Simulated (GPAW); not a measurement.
# Cu2Se (Berzelianite): what the settings do to the optical spectrum, part 2 of 2

Settings are changed, step by step, from a base run on Cu2Se (Berzelianite). The cell comes from an older database entry, whose edges can differ from later determinations, mostly by under a per cent.

GPAW 26.7.0; DFT, RPBE, plane-wave PAW (GPAW data sets), scalar-relativistic, RPA, optical limit.

So far. Step 6 (ALDA kernel): The centre of weight of the strongest loss peak goes from 18.4 to 18.7 eV, at about the same cost with the bands' step included (this step alone took 35 s, against 31 s). Step 7 (Broadening, 0.02 eV): The centre of weight of the strongest loss peak goes from 18.4 to 18.3 eV, at about the same cost with the bands' step included (this step alone took 34 s, against 31 s).

The database entry behind the starting cell is an old determination (1945), so it need not match the best structure at ambient conditions.

**8. Coarser mesh, 8×8×8**

A change of the response mesh tests the sum over the zone.

This step: DFT, RPBE, plane-wave PAW (GPAW data sets), scalar-relativistic, bands at fixed density (GPAW 26.7.0).

The input, nscf.py:

```python
from ase.dft.bandgap import bandgap
from gpaw import GPAW, FermiDirac

calc = GPAW('gs.gpw').fixed_density(kpts={'size': (8, 8, 8), 'gamma': True}, nbands=46, convergence={'bands': 40},
                                    occupations=FermiDirac(0.05), txt='nscf.txt')
print('gap (eV)', bandgap(calc, output=None)[0])
print('direct gap (eV)', bandgap(calc, direct=True, output=None)[0])
print('top band over the Fermi level (eV)', min(calc.get_eigenvalues(kpt=k)[39] for k in range(len(calc.get_ibz_k_points()))) - calc.get_fermi_level())
calc.write('full.gpw', mode='all')
```

Run with:

```bash
$ OMP_NUM_THREADS=1 python nscf.py
```

Numbers of over 12 decimals in the logs are rounded to 6 here.

The log of the run:

```text
Diagonalizing LCAO Hamiltonian
Converting LCAO to pw mode
convergence criteria:
- Maximum integral of absolute [eigenst]ate change: 4e-08 eV^2 / valence electron
maximum number of iterations: 150

SCF iterations
|iter     |      energy | eigst |  dens |
|iter:   1||             | +3.25 |       |
|iter:   2||             | +1.80 |       |
|iter:   3||             | +0.81 |       |
[...]
|iter:  13||             | -6.33 |       |
|iter:  14||             | -7.01 |       |
|iter:  15||             | -7.61c|       |
SCF steps: 15
  __  _  _
 | _ |_)|_||  |
 |__||  | ||/\| - 26.7.0

Versions:
  Python: 3.12.14
  ASE:    3.29.0
  Numpy:  2.5.5
  Scipy:  1.18.1
  Libxc:  7.0.0

Input parameters:
  mode=PW(ecut=450.000000),
  convergence={'bands': 40},
  gpts=array([21, 21, 21]),
  kpts=MonkhorstPack(size=(8, 8, 8), gamma=True),
  maxiter=150,
  nbands=46,
  occupations=Occupations(name='fermi-dirac', width=0.05, fixmagmom=False),
  parallel={},
  xc=XC(name='RPBE')

--- standard output ---
gap (eV) 0.0
direct gap (eV) 0.0
top band over the Fermi level (eV) 29.821616
```

Run time: 42 s. Hardware: 1 thread of Intel Xeon Platinum 8488C (Sapphire Rapids), shared host; peak memory 0.18 GiB.

**9. Dielectric function on the coarser mesh, 8×8×8**

This step: DFT, RPBE, plane-wave PAW (GPAW data sets), scalar-relativistic, RPA, optical limit (GPAW 26.7.0).

The input, df.py:

```python
from gpaw.response.df import DielectricFunction

df = DielectricFunction('full.gpw', frequencies={'type': 'nonlinear', 'domega0': 0.03, 'omega2': 8},
                        ecut=80,
                        eta=0.05,
                        nbands=40,
                        rate=0.2,
                        txt='df.txt')
for direction in ['x']:
    df.get_dielectric_function(xc='RPA', direction=direction, filename=f'df_{direction}.csv')
```

Run with:

```bash
$ OMP_NUM_THREADS=1 python df.py
```

The log of the run:

```text
Using integrator: PointIntegrator
NonLinearFrequencyDescriptor(from 0.000 to 49.845 eV, 465 points)
Nonperiodic BCs:  [False False False]
Using integrator: PointIntegrator
NonLinearFrequencyDescriptor(from 0.000 to 49.845 eV, 465 points)
Nonperiodic BCs:  [False False False]
Using integrator: PointIntegrator

Calculating chi0 body with:
    Ground state adapter containing:
    Number of spins: 1
    Number of kpoints: 512
    Number of irreducible kpoints: 29
    Number of completely occupied states: 12
    Number of partially occupied states: 15

[...]
Integral kind: spectral function wings

Calculating drude chi0 with:
    Number of frequency points:465
    Plasma frequency decay rate: 0.2 eV

    Ground state adapter containing:
    Number of spins: 1
    Number of kpoints: 512
    Number of irreducible kpoints: 29
    Number of completely occupied states: 12
    Number of partially occupied states: 15

Symmetries of q_c:
    Direct symmetries (Uq -> q): 24
    Indirect symmetries (TUq -> q): 24
In total 48 allowed symmetries.

29 groups of equivalent kpoints. 94.3359375% reduction.

Integral kind: intraband
Plasma frequency:
[[0.6-0.j 0. -0.j 0. -0.j]
 [0. +0.j 0.6-0.j 0. +0.j]
 [0. +0.j 0. +0.j 0.6-0.j]]
```

It took 12 s on 1 thread; peak memory 0.31 GiB.

Read-outs, printed or worked out from the files:

- centre of weight of the strongest loss peak in the window: 18.30 eV

The sum runs over mesh points 0.23 Å⁻¹ apart with no interpolation, so peaks are partly noise of the mesh, and the Drude plasma energy, a sum over the Fermi surface, isn't converged.

The Im ε has structure finer than the step of the table below, so its rows give means over 1 eV, whole bins alone (the curve runs from 0.619 to 29.5 eV). Peaks (eV: height): base run 0.7: 16.3, 1.0: 17.7, 1.3: 16.7, 2.1: 18.3, 2.7: 21.7, 3.7: 12.0; dielectric function on the coarser mesh, 8×8×8 1.0: 55.1, 1.7: 24.0, 2.2: 23.8, 2.6: 26.5, 3.7: 12.4.

The runs together. Im ε against photon energy; means over each step:

```csv
photon energy (eV),base run,"dielectric function on the coarser mesh, 8×8×8"
2,15.5,17.6
3,12.4,10.8
4,10.1,10.4
5,8.13,7.96
6,7.87,7.81
7,4.43,4.62
8,3.91,3.63
9,2.51,2.62
10,2.13,2.18
11,1.35,1.37
12,1.06,1.07
13,0.949,0.914
14,0.803,0.813
15,0.698,0.705
16,0.617,0.626
17,0.546,0.543
18,0.574,0.544
19,0.562,0.587
20,0.433,0.447
21,0.370,0.354
22,0.375,0.378
23,0.346,0.351
24,0.321,0.316
25,0.312,0.314
26,0.302,0.288
27,0.286,0.304
28,0.268,0.271
```

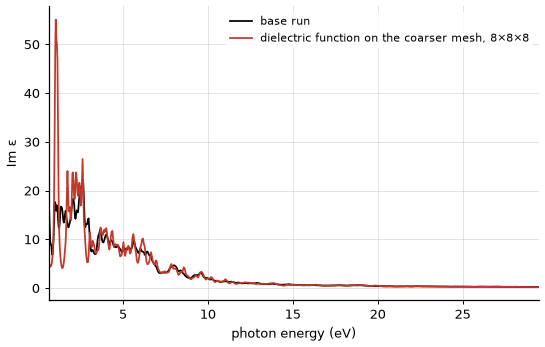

Im ε against photon energy.

The centre of weight of the strongest loss peak goes from 18.4 to 18.3 eV, in 25 % of the base run's time with the bands' step included (this step alone took 12 s, against 31 s).

**10. The ladder**

Times include the step that made the bands; memory is that of the last step alone.

Times are for 1 thread of Intel Xeon Platinum 8488C (Sapphire Rapids), shared host. Results by setting:

```csv
no.,run,centre of weight of the strongest loss peak in the window (eV),time,memory (GiB)
1,"dielectric function, RPA",18.38,3.6 min,0.33
2,"carrier damping, 0.4 eV",18.38,3.6 min,0.32
3,ALDA kernel,18.69,3.7 min,0.77
4,"broadening, 0.02 eV",18.34,3.6 min,0.32
5,"dielectric function on the coarser mesh, 8×8×8",18.30,55 s,0.31
```

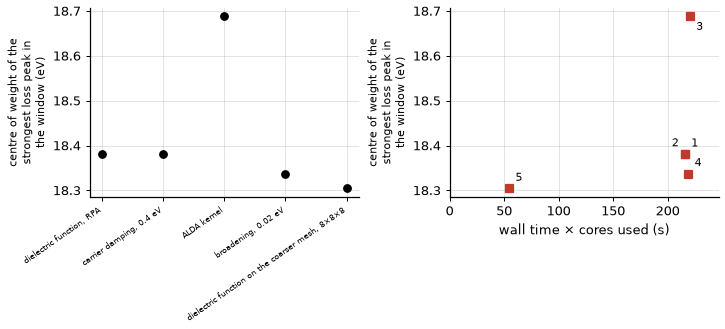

The series as plots; the last panel sets the first result against cost, with the runs numbered as in the table.

**11. Results**

| Quantity | Value |
| --- | --- |
| centre of weight of the strongest loss peak in the window, first axis | 18.4 eV |

**Reading.** The centre of weight of the loss peak moves most in “ALDA kernel” (+2 %). It changes by under 1 % in “dielectric function on the coarser mesh, 8×8×8”, “broadening, 0.02 eV” and “carrier damping, 0.4 eV”. The carriers' damping of 0.2 eV is typed, not computed; it shapes the response at the lowest energies. The run has no spin polarisation; magnetic order or correlation, untested here, could change the spectrum. The curves end at 29 eV, about where the summed bands run out. In this version of GPAW the matrix elements of the optical limit are incomplete, which can lower ε − 1 by up to a tenth where first-row anions or d states rule, and shift it by more in d metals. GPAW's carrier term has the form −ωp²/(ω + i·rate)², which damps like twice the rate and fails at low energy, so the curves leave the lowest energies out. In the base run the sum runs over mesh points 0.12 Å⁻¹ apart with no interpolation, so peaks are partly noise of the mesh, and the Drude plasma energy, a sum over the Fermi surface, isn't converged.

[Machine, clock and banner lines and Python warnings are left out of the logs.]

[Logs are printed without paths, hosts, clocks, repeated set-up lines and the standing remarks that a program may print on its own settings, such as how far it seeks lower states.]

[Hosts, paths, dates, database ids (printed as entryN), source tags and the programs' standing remarks are cut or masked in the printed files.]
